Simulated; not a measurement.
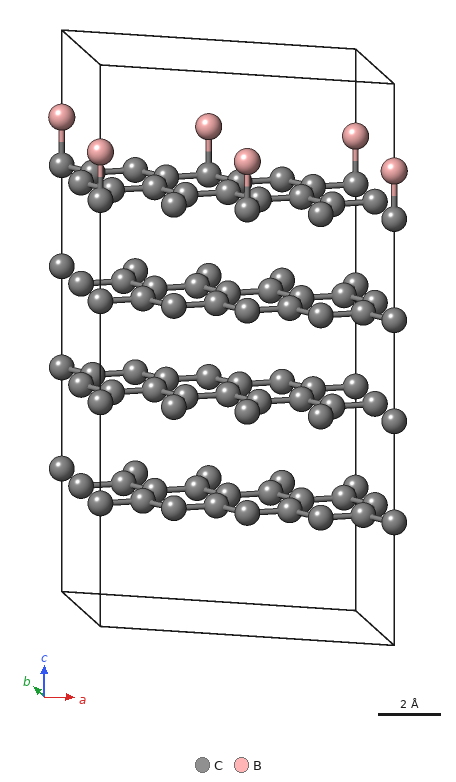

The structure as given in the input (ball-and-stick view of the 2 × 1 repeat of the cell, with the vacuum cut short, seen slightly off an axis). An atom can appear more than once, as a periodic image. Near neighbours in the periodic cell (some may lie outside the picture): C has 3 C at 1.42 Å; C has 1 B at 1.60 Å and 3 C at 1.42 Å; B has 1 C at 1.60 Å.

## BC$_{32}$: geometry relaxation (part 1 of 3)

System: BC$_{32}$ (slab, 33 atoms in the cell).
Method: DFT PBE+D3(BJ), scalar-relativistic, plane waves, PAW, no spin polarisation.

The structure derives from an entry of the Crystallography Open Database. The input holds or restrains some coordinates. Forces given for the steps count only the free coordinates. It belongs to a series of runs on one base structure; here: B put at a top C site.

## Input file
```yaml
crystal:
  lattice:
    - [4.9299593294, 0.0, 0.0]
    - [-2.4649796647, 4.2694700189, 0.0]
    - [0.0, 0.0, 29.1076490176]
  atoms:
    - { symbol: C, position: [0.0, 0.0, 0.2920194699] }
    - { symbol: C, position: [0.0, 0.5, 0.2920194699] }
    - { symbol: C, position: [0.5, 0.0, 0.2920194699] }
    - { symbol: C, position: [0.5, 0.5, 0.2920194699] }
    - { symbol: C, position: [0.3333333333, 0.1666666667, 0.2920194618] }
    - { symbol: C, position: [0.3333333333, 0.6666666667, 0.2920194618] }
    - { symbol: C, position: [0.8333333333, 0.1666666667, 0.2920194618] }
    - { symbol: C, position: [0.8333333333, 0.6666666667, 0.2920194618] }
    - { symbol: C, position: [0.0, 0.0, 0.4077696722] }
    - { symbol: C, position: [0.0, 0.5, 0.4077696722] }
    - { symbol: C, position: [0.5, 0.0, 0.4077696722] }
    - { symbol: C, position: [0.5, 0.5, 0.4077696722] }
    - { symbol: C, position: [0.1666666667, 0.3333333333, 0.4077696641] }
    - { symbol: C, position: [0.1666666667, 0.8333333333, 0.4077696641] }
    - { symbol: C, position: [0.6666666667, 0.3333333333, 0.4077696641] }
    - { symbol: C, position: [0.6666666667, 0.8333333333, 0.4077696641] }
    - { symbol: C, position: [0.0, 0.0, 0.5235198743] }
    - { symbol: C, position: [0.0, 0.5, 0.5235198743] }
    - { symbol: C, position: [0.5, 0.0, 0.5235198743] }
    - { symbol: C, position: [0.5, 0.5, 0.5235198743] }
    - { symbol: C, position: [0.3333333333, 0.1666666667, 0.5235198662] }
    - { symbol: C, position: [0.3333333333, 0.6666666667, 0.5235198662] }
    - { symbol: C, position: [0.8333333333, 0.1666666667, 0.5235198662] }
    - { symbol: C, position: [0.8333333333, 0.6666666667, 0.5235198662] }
    - { symbol: C, position: [0.0, 0.0, 0.6392700766] }
    - { symbol: C, position: [0.0, 0.5, 0.6392700766] }
    - { symbol: C, position: [0.5, 0.0, 0.6392700766] }
    - { symbol: C, position: [0.5, 0.5, 0.6392700766] }
    - { symbol: C, position: [0.1666666667, 0.3333333333, 0.6392700685] }
    - { symbol: C, position: [0.1666666667, 0.8333333333, 0.6392700685] }
    - { symbol: C, position: [0.6666666667, 0.3333333333, 0.6392700685] }
    - { symbol: C, position: [0.6666666667, 0.8333333333, 0.6392700685] }
    - { symbol: B, position: [0.0, 0.0, 0.6942384459] }
basis:
  ecutwfc: 420
kpoints:
  mp_grid: { grid: [6, 6, 1] }
hamiltonian:
  xc: pbe
  dispersion: d3bj
scf:
  occupations: { method: gaussian, width: 0.1 }
output:
  forces: true
  eigenvalues: true
  write_density: true
  write_potential: true
  elf: true
  volumetric_format: npy
relax:
  adjacent_minimum: "off"
  f_tol: 0.03
  max_steps: 70
  constraints: [{ sites: [0, 1, 2, 3, 4, 5, 6, 7, 8, 9, 10, 11, 12, 13, 14, 15] }]
efield:
  axis: 3
  dipole_correction: true
  ramp_width: 0.04
```

Launched with:
```bash
dft run input.yaml --threads 4 --pin off --max-ram 10240MiB --backend cpu --events-out ev --progress --plain --runs-dir out
```

## The program's output
```
Engine: dft, x86_64-unknown-linux-gnu
Pseudopotentials: kind: paw
Pseudopotential: C, paw, valence charge 4, recommended cutoff 420 eV (normal), C.paw
Pseudopotential: B, paw, valence charge 3, recommended cutoff 420 eV (normal), B.paw
Functional definition: PBE
  parameter kappa = 0.804
  parameter beta = 0.06672455060314922
  exchange = pbe_x(kappa = kappa, mu = beta*pi^2/3)
  correlation = pbe_c(beta = beta)
Crystal: 33 atoms, lattice volume = 612.667 Å³
Basis set: ecut = 420 eV, 12019 PW (Γ), exchange–correlation on 72×72×400 points (8 copies of the dense FFT grid, shifted against one another)
Bands: 99, of which v1, the nominal top of the filled ones, is band 66 counted from 1 (65 counted from 0)
Symmetry: 6 space group operations
Space group: P3m1 (ITA 156), of the structure as read, at distance tolerance 8.5e-5 Å
k-points: 7 of 36 (time reversal used)
Non-local potential: C, projectors of the file, l = 0: 2, l = 1: 2, l = 2: 1
Non-local potential: B, projectors of the file, l = 0: 2, l = 1: 2, l = 2: 1
PAW form: soft (Blöchl's): semilocal exchange-correlation on the pseudo side does not see the compensation charge
PAW one-centre angular grid: C, 110 points (default); XC on 64 Gauss nodes
PAW one-centre angular grid: B, 110 points (default); XC on 64 Gauss nodes
Initial density: superposition of atomic densities (neutral atoms: chi_scale 0, normalization atom), corrected by the library's trained network
Initial wavefunctions: pseudopotential atomic-orbital guess
Functional: x = pbe(κ = 0.804, μ = 0.2195149727645171), c = pbe(β = 0.06672455060314922)
SCF iter   1: F=—  HF=-8184.573183 eV  |F-HF|=—  |Δ(HF+E_count)|=         —  Δρ=3.61e-3  dr2=6.88e-1  ethr=1.77e-3  p=-0.220 e·Å  D=-6.51e-2 V/Å  ΔV_dip=1.89 eV  dr2_dipole=2.23e-1  V_vac-E_F(+/−)=6.26/4.37 eV  ⟨swp⟩=14.4  Hψ=5128  notcnv=0  defer=91
efield: sawtooth ramp at fractional position 0.9731 (placed from the atoms, in the widest stretch of the axis that holds none; the zero of the levels goes with the place), width 0.0400; the density the first Hamiltonian is built on has a dipole p = -0.220 e·Å; the dipole correction subtracts the counter field D = -6.51e-2 V/Å, which shifts the + side's vacuum level by +1.89 eV against the − side's; the planar-averaged density in the ramp window peaks in size at 1.2e-5 e/Å³
preconditioner: auto → LDOS  [insulator: Δε(μ)=0.109 eV  Ē_g=14.878 eV  σ=0.100 eV  W_gap=0.50  n_scr=108 (ndim 8)  ℏωp=17.2 eV  f_vac=0.509  D(μ)=5.84/eV (n_scr^D=12)  ε∞_Penn≈2.3  β→1.0]
SCF iter   2: F=—  HF=-8184.654346 eV  |F-HF|=—  |Δ(HF+E_count)|=   8.12e-2  Δρ=3.39e-3  dr2=1.34e0  ethr=5.25e-4  p=-0.178 e·Å  D=-5.26e-2 V/Å  ΔV_dip=1.53 eV  dr2_dipole=6.71e-1  V_vac-E_F(+/−)=6.06/4.53 eV  ⟨swp⟩=2.0  Hψ=904  notcnv=0  defer=154
SCF iter   3: F=—  HF=-8184.549207 eV  |F-HF|=—  |Δ(HF+E_count)|=   1.05e-1  Δρ=1.56e-3  dr2=3.15e-1  ethr=5.25e-4  p=-0.206 e·Å  D=-6.08e-2 V/Å  ΔV_dip=1.77 eV  dr2_dipole=2.09e-1  V_vac-E_F(+/−)=6.19/4.42 eV  ⟨swp⟩=1.1  Hψ=765  notcnv=0  defer=139
SCF iter   4: F=—  HF=-8184.548492 eV  |F-HF|=—  |Δ(HF+E_count)|=   7.16e-4  Δρ=1.67e-3  dr2=2.57e-1  ethr=2.41e-4  p=-0.249 e·Å  D=-7.35e-2 V/Å  ΔV_dip=2.14 eV  dr2_dipole=1.30e-1  V_vac-E_F(+/−)=6.28/4.14 eV  ⟨swp⟩=1.0  Hψ=558  notcnv=0  defer=134
SCF iter   5: F=—  HF=-8184.541171 eV  |F-HF|=—  |Δ(HF+E_count)|=   7.32e-3  Δρ=8.66e-4  dr2=7.73e-2  ethr=1.96e-4  p=-0.239 e·Å  D=-7.07e-2 V/Å  ΔV_dip=2.06 eV  dr2_dipole=3.61e-2  V_vac-E_F(+/−)=6.30/4.24 eV  ⟨swp⟩=1.1  Hψ=756  notcnv=0  defer=135
SCF iter   6: F=—  HF=-8184.539087 eV  |F-HF|=—  |Δ(HF+E_count)|=   2.08e-3  Δρ=5.67e-4  dr2=4.12e-3  ethr=5.90e-5  p=-0.236 e·Å  D=-6.97e-2 V/Å  ΔV_dip=2.03 eV  dr2_dipole=1.05e-3  V_vac-E_F(+/−)=6.32/4.29 eV  ⟨swp⟩=1.0  Hψ=517  notcnv=0  defer=135
SCF iter   7: F=—  HF=-8184.538178 eV  |F-HF|=—  |Δ(HF+E_count)|=   9.09e-4  Δρ=2.02e-4  dr2=8.18e-4  ethr=3.15e-6  p=-0.240 e·Å  D=-7.07e-2 V/Å  ΔV_dip=2.06 eV  dr2_dipole=1.45e-4  V_vac-E_F(+/−)=6.33/4.27 eV  ⟨swp⟩=2.0  Hψ=853  notcnv=0  defer=135
SCF iter   8: F=—  HF=-8184.538172 eV  |F-HF|=—  |Δ(HF+E_count)|=   5.47e-6  Δρ=1.27e-4  dr2=1.61e-3  ethr=6.24e-7  p=-0.240 e·Å  D=-7.09e-2 V/Å  ΔV_dip=2.06 eV  dr2_dipole=8.04e-4  V_vac-E_F(+/−)=6.33/4.27 eV  ⟨swp⟩=2.4  Hψ=809  notcnv=0  defer=135  recentre
SCF iter   9: F=—  HF=-8184.538128 eV  |F-HF|=—  |Δ(HF+E_count)|=   4.44e-5  Δρ=5.48e-5  dr2=4.26e-5  ethr=6.24e-7  p=-0.239 e·Å  D=-7.07e-2 V/Å  ΔV_dip=2.06 eV  dr2_dipole=6.70e-7  V_vac-E_F(+/−)=6.33/4.28 eV  ⟨swp⟩=1.0  Hψ=540  notcnv=0  defer=134
SCF iter  10: F=—  HF=-8184.538131 eV  |F-HF|=—  |Δ(HF+E_count)|=   3.50e-6  Δρ=1.92e-5  dr2=3.07e-5  ethr=1.72e-8  p=-0.239 e·Å  D=-7.07e-2 V/Å  ΔV_dip=2.06 eV  dr2_dipole=1.59e-5  V_vac-E_F(+/−)=6.33/4.28 eV  ⟨swp⟩=35.4  Hψ=8835  notcnv=0
SCF iter  11: F=-8184.538133 eV  HF=-8184.538132 eV  |F-HF|=5.06e-7  |Δ(HF+E_count)|=   7.35e-7  Δρ=7.91e-6  dr2=7.77e-7  ethr=1.72e-8  p=-0.239 e·Å  D=-7.07e-2 V/Å  ΔV_dip=2.06 eV  dr2_dipole=8.32e-8  V_vac-E_F(+/−)=6.33/4.28 eV  ⟨swp⟩=18.1  Hψ=5668  notcnv=0
SCF 1 converged in 11 iterations: F = -8184.538133 eV  dr2 = 7.77e-7
  greatest PAW one-centre occupation: 0.679 electrons in one spin orbital (limit 2), on the C atom at site 24 (counted from 0), in its partial waves of l = 0
relax step   1: F+E_penalty+E_count = -8184.53813257 eV  Δ(F+E_penalty+E_count) = +0.000e0 eV  max|allowed force component| = 2.688e0 eV/Å  Δτ_max = 0.0000 Å  (11 SCF iters, dr2 threshold 2.25e-5 eV, accepted)
Initial density: handed on by an earlier stage of this run
Initial wavefunctions: those handed on with the density
iter 1 solved again at ethr=5.92e-4 eV; its pass at ethr=3.10e-3 eV (dr2=7.75e-1 eV) is discarded
SCF iter   1: F=—  HF=-8184.791068 eV  |F-HF|=—  |Δ(HF+E_count)|=         —  Δρ=6.64e-3  dr2=7.78e-1  ethr=5.92e-4  p=-0.239 e·Å  D=-7.07e-2 V/Å  ΔV_dip=2.06 eV  dr2_dipole=3.48e-1  V_vac-E_F(+/−)=6.24/4.18 eV  ⟨swp⟩=1.0  Hψ=2377  notcnv=0  defer=151
efield: sawtooth ramp at fractional position 0.9731 (handed on by an earlier solve), width 0.0400; the density the first Hamiltonian is built on has a dipole p = -0.239 e·Å; the dipole correction subtracts the counter field D = -7.07e-2 V/Å, which shifts the + side's vacuum level by +2.06 eV against the − side's; the planar-averaged density in the ramp window peaks in size at 1.6e-7 e/Å³
preconditioner: auto → LDOS  [metal: Δε(μ)=0.108 eV  Ē_g=14.860 eV  σ=0.100 eV  W_gap=0.48  n_scr=108 (ndim 8)  ℏωp=17.2 eV  f_vac=0.504  D(μ)=6.00/eV (n_scr^D=12)  β→1.0]
SCF iter   2: F=—  HF=-8184.766620 eV  |F-HF|=—  |Δ(HF+E_count)|=   2.44e-2  Δρ=3.60e-3  dr2=5.17e-1  ethr=5.92e-4  p=-0.206 e·Å  D=-6.08e-2 V/Å  ΔV_dip=1.77 eV  dr2_dipole=1.04e-1  V_vac-E_F(+/−)=6.08/4.31 eV  ⟨swp⟩=2.0  Hψ=865  notcnv=0  defer=151
SCF iter   3: F=—  HF=-8184.708942 eV  |F-HF|=—  |Δ(HF+E_count)|=   5.77e-2  Δρ=1.25e-3  dr2=4.48e-2  ethr=3.95e-4  p=-0.208 e·Å  D=-6.15e-2 V/Å  ΔV_dip=1.79 eV  dr2_dipole=9.76e-3  V_vac-E_F(+/−)=6.07/4.28 eV  ⟨swp⟩=2.0  Hψ=1099  notcnv=0  defer=167
SCF iter   4: F=—  HF=-8184.705365 eV  |F-HF|=—  |Δ(HF+E_count)|=   3.58e-3  Δρ=7.26e-4  dr2=8.82e-3  ethr=3.42e-5  p=-0.204 e·Å  D=-6.04e-2 V/Å  ΔV_dip=1.76 eV  dr2_dipole=2.72e-4  V_vac-E_F(+/−)=6.04/4.28 eV  ⟨swp⟩=2.0  Hψ=645  notcnv=0  defer=167
SCF iter   5: F=—  HF=-8184.704045 eV  |F-HF|=—  |Δ(HF+E_count)|=   1.32e-3  Δρ=4.27e-4  dr2=2.27e-3  ethr=6.74e-6  p=-0.201 e·Å  D=-5.93e-2 V/Å  ΔV_dip=1.72 eV  dr2_dipole=7.12e-6  V_vac-E_F(+/−)=6.00/4.28 eV  ⟨swp⟩=2.0  Hψ=852  notcnv=0  defer=167
SCF iter   6: F=—  HF=-8184.703795 eV  |F-HF|=—  |Δ(HF+E_count)|=   2.50e-4  Δρ=2.45e-4  dr2=5.18e-4  ethr=1.74e-6  p=-0.199 e·Å  D=-5.89e-2 V/Å  ΔV_dip=1.71 eV  dr2_dipole=1.03e-5  V_vac-E_F(+/−)=5.99/4.28 eV  ⟨swp⟩=2.0  Hψ=1021  notcnv=0  defer=164
SCF iter   7: F=-8184.703715 eV  HF=-8184.703725 eV  |F-HF|=9.52e-6  |Δ(HF+E_count)|=   7.05e-5  Δρ=7.30e-5  dr2=4.02e-5  ethr=7.63e-8  p=-0.199 e·Å  D=-5.87e-2 V/Å  ΔV_dip=1.71 eV  dr2_dipole=7.22e-6  V_vac-E_F(+/−)=5.99/4.28 eV  ⟨swp⟩=29.4  Hψ=8340  notcnv=0
SCF 2 converged in 7 iterations: F = -8184.703715 eV  dr2 = 4.02e-5
[... from here on the iterations of each SCF are left out, up to the last one ...]
relax step   2: F+E_penalty+E_count = -8184.70371513 eV  Δ(F+E_penalty+E_count) = -1.656e-1 eV  max|allowed force component| = 1.680e0 eV/Å  Δτ_max = 0.0853 Å  (7 SCF iters, dr2 threshold 1.00e-4 eV, accepted)
efield: sawtooth ramp at fractional position 0.9731 (handed on by an earlier solve), width 0.0400; the density the first Hamiltonian is built on has a dipole p = -0.199 e·Å; the dipole correction subtracts the counter field D = -5.87e-2 V/Å, which shifts the + side's vacuum level by +1.71 eV against the − side's; the planar-averaged density in the ramp window peaks in size at 3.6e-7 e/Å³
preconditioner: auto → LDOS  [metal: Δε(μ)=0.083 eV  Ē_g=14.809 eV  σ=0.100 eV  W_gap=0.43  n_scr=108 (ndim 8)  ℏωp=17.2 eV  f_vac=0.506  D(μ)=4.66/eV (n_scr^D=10)  β→1.0]
SCF 3 converged in 11 iterations: F = -8184.750016 eV  dr2 = 1.27e-5
relax step   3: F+E_penalty+E_count = -8184.75001634 eV  Δ(F+E_penalty+E_count) = -4.630e-2 eV  max|allowed force component| = 5.834e-1 eV/Å  Δτ_max = 0.1957 Å  (11 SCF iters, dr2 threshold 1.00e-4 eV, accepted)
efield: sawtooth ramp at fractional position 0.9731 (handed on by an earlier solve), width 0.0400; the density the first Hamiltonian is built on has a dipole p = -0.114 e·Å; the dipole correction subtracts the counter field D = -3.37e-2 V/Å, which shifts the + side's vacuum level by +0.98 eV against the − side's; the planar-averaged density in the ramp window peaks in size at 2.7e-7 e/Å³
preconditioner: auto → LDOS  [metal: Δε(μ)=0.011 eV  Ē_g=14.683 eV  σ=0.100 eV  W_gap=0.06  n_scr=108 (ndim 8)  ℏωp=17.2 eV  f_vac=0.502  D(μ)=7.52/eV (n_scr^D=30)  β→1.0]
SCF 4 converged in 8 iterations: F = -8184.818738 eV  dr2 = 2.34e-5
relax step   4: F+E_penalty+E_count = -8184.81873766 eV  Δ(F+E_penalty+E_count) = -6.872e-2 eV  max|allowed force component| = 3.475e-1 eV/Å  Δτ_max = 0.1071 Å  (8 SCF iters, dr2 threshold 4.10e-5 eV, accepted)
efield: sawtooth ramp at fractional position 0.9731 (handed on by an earlier solve), width 0.0400; the density the first Hamiltonian is built on has a dipole p = -0.116 e·Å; the dipole correction subtracts the counter field D = -3.42e-2 V/Å, which shifts the + side's vacuum level by +0.99 eV against the − side's; the planar-averaged density in the ramp window peaks in size at 3.3e-7 e/Å³
preconditioner: auto → LDOS  [metal: Δε(μ)=0.012 eV  Ē_g=14.677 eV  σ=0.100 eV  W_gap=0.07  n_scr=108 (ndim 8)  ℏωp=17.2 eV  f_vac=0.502  D(μ)=7.46/eV (n_scr^D=18)  β→1.0]
SCF 5 converged in 7 iterations: F = -8184.828649 eV  dr2 = 6.57e-6
  greatest PAW one-centre occupation: 0.673 electrons in one spin orbital (limit 2), on the C atom at site 27 (counted from 0), in its partial waves of l = 0
relax step   5: F+E_penalty+E_count = -8184.82864869 eV  Δ(F+E_penalty+E_count) = -9.911e-3 eV  max|allowed force component| = 2.185e-2 eV/Å  Δτ_max = 0.0453 Å  (7 SCF iters, dr2 threshold 1.45e-5 eV, accepted)
iter 1 solved again at ethr=5.04e-9 eV; its pass at ethr=3.10e-3 eV (dr2=6.61e-6 eV) is discarded
SCF iter   1: F=—  HF=-8184.828688 eV  |F-HF|=—  |Δ(HF+E_count)|=         —  Δρ=3.03e-5  dr2=6.61e-6  ethr=5.04e-9  p=-0.119 e·Å  D=-3.53e-2 V/Å  ΔV_dip=1.03 eV  dr2_dipole=4.76e-7  V_vac-E_F(+/−)=5.31/4.28 eV  ⟨swp⟩=1.0  Hψ=1652  notcnv=0
efield: sawtooth ramp at fractional position 0.9731 (handed on by an earlier solve), width 0.0400; the density the first Hamiltonian is built on has a dipole p = -0.119 e·Å; the dipole correction subtracts the counter field D = -3.53e-2 V/Å, which shifts the + side's vacuum level by +1.03 eV against the − side's; the planar-averaged density in the ramp window peaks in size at 2.6e-7 e/Å³
preconditioner: auto → LDOS  [metal: Δε(μ)=0.010 eV  Ē_g=14.676 eV  σ=0.100 eV  W_gap=0.06  n_scr=108 (ndim 8)  ℏωp=17.2 eV  f_vac=0.502  D(μ)=7.39/eV (n_scr^D=18)  β→1.0]
SCF iter   2: F=—  HF=-8184.828652 eV  |F-HF|=—  |Δ(HF+E_count)|=   3.61e-5  Δρ=2.16e-5  dr2=4.89e-6  ethr=5.04e-9  p=-0.120 e·Å  D=-3.53e-2 V/Å  ΔV_dip=1.03 eV  dr2_dipole=3.64e-7  V_vac-E_F(+/−)=5.31/4.28 eV  ⟨swp⟩=2.0  Hψ=965  notcnv=0
SCF iter   3: F=—  HF=-8184.828652 eV  |F-HF|=—  |Δ(HF+E_count)|=   7.34e-9  Δρ=1.36e-5  dr2=2.24e-6  ethr=3.73e-9  p=-0.120 e·Å  D=-3.53e-2 V/Å  ΔV_dip=1.03 eV  dr2_dipole=5.07e-8  V_vac-E_F(+/−)=5.31/4.28 eV  ⟨swp⟩=2.0  Hψ=957  notcnv=0
SCF iter   4: F=—  HF=-8184.828652 eV  |F-HF|=—  |Δ(HF+E_count)|=   2.28e-7  Δρ=6.67e-6  dr2=7.98e-7  ethr=1.71e-9  p=-0.120 e·Å  D=-3.53e-2 V/Å  ΔV_dip=1.03 eV  dr2_dipole=3.49e-8  V_vac-E_F(+/−)=5.31/4.28 eV  ⟨swp⟩=2.0  Hψ=641  notcnv=0
SCF iter   5: F=—  HF=-8184.828653 eV  |F-HF|=—  |Δ(HF+E_count)|=   3.58e-7  Δρ=3.01e-6  dr2=1.63e-7  ethr=6.09e-10  p=-0.120 e·Å  D=-3.53e-2 V/Å  ΔV_dip=1.03 eV  dr2_dipole=8.58e-9  V_vac-E_F(+/−)=5.31/4.28 eV  ⟨swp⟩=2.0  Hψ=741  notcnv=0
iter 6 did not close the SCF: its close was put off until two iterations running show no level that it waits for move by more than its bar (scf_convergence_deferred on its scf_iter line)
SCF iter   6: F=-8184.828653 eV  HF=-8184.828653 eV  |F-HF|=8.67e-8  |Δ(HF+E_count)|=   1.30e-7  Δρ=1.01e-6  dr2=1.16e-8  ethr=7.63e-11  p=-0.120 e·Å  D=-3.53e-2 V/Å  ΔV_dip=1.03 eV  dr2_dipole=1.42e-9  V_vac-E_F(+/−)=5.31/4.28 eV  ⟨swp⟩=16.6  Hψ=5272  notcnv=0
iter 7 did not close the SCF: its close was put off until two iterations running show no level that it waits for move by more than its bar (scf_convergence_deferred on its scf_iter line)
SCF iter   7: F=-8184.828653 eV  HF=-8184.828653 eV  |F-HF|=1.28e-8  |Δ(HF+E_count)|=   8.07e-8  Δρ=7.09e-7  dr2=4.19e-9  ethr=8.82e-12  p=-0.120 e·Å  D=-3.53e-2 V/Å  ΔV_dip=1.03 eV  dr2_dipole=1.38e-10  V_vac-E_F(+/−)=5.31/4.28 eV  ⟨swp⟩=11.0  Hψ=4581  notcnv=0
SCF iter   8: F=-8184.828653 eV  HF=-8184.828653 eV  |F-HF|=3.98e-9  |Δ(HF+E_count)|=   1.11e-8  Δρ=2.31e-7  dr2=3.34e-10  ethr=3.20e-12  p=-0.120 e·Å  D=-3.53e-2 V/Å  ΔV_dip=1.03 eV  dr2_dipole=1.31e-11  V_vac-E_F(+/−)=5.31/4.28 eV  ⟨swp⟩=9.1  Hψ=4175  notcnv=0
SCF 6 converged in 8 iterations: F = -8184.828653 eV  dr2 = 3.34e-10
  greatest PAW one-centre occupation: 0.673 electrons in one spin orbital (limit 2), on the C atom at site 26 (counted from 0), in its partial waves of l = 0
relax step   6: F+E_penalty+E_count = -8184.82865279 eV  Δ(F+E_penalty+E_count) = -4.103e-6 eV  max|allowed force component| = 2.137e-2 eV/Å  Δτ_max = 0.0000 Å  (8 SCF iters, accepted)
```

Cost: the PBE+D3(BJ) relaxation behind this (33 atoms in its input) took 28 s of wall time on 4 threads of AMD EPYC 9R45 (Zen 5), with a peak memory of 1.6 GiB. The host was shared, so the time is rough. The program was a development build.
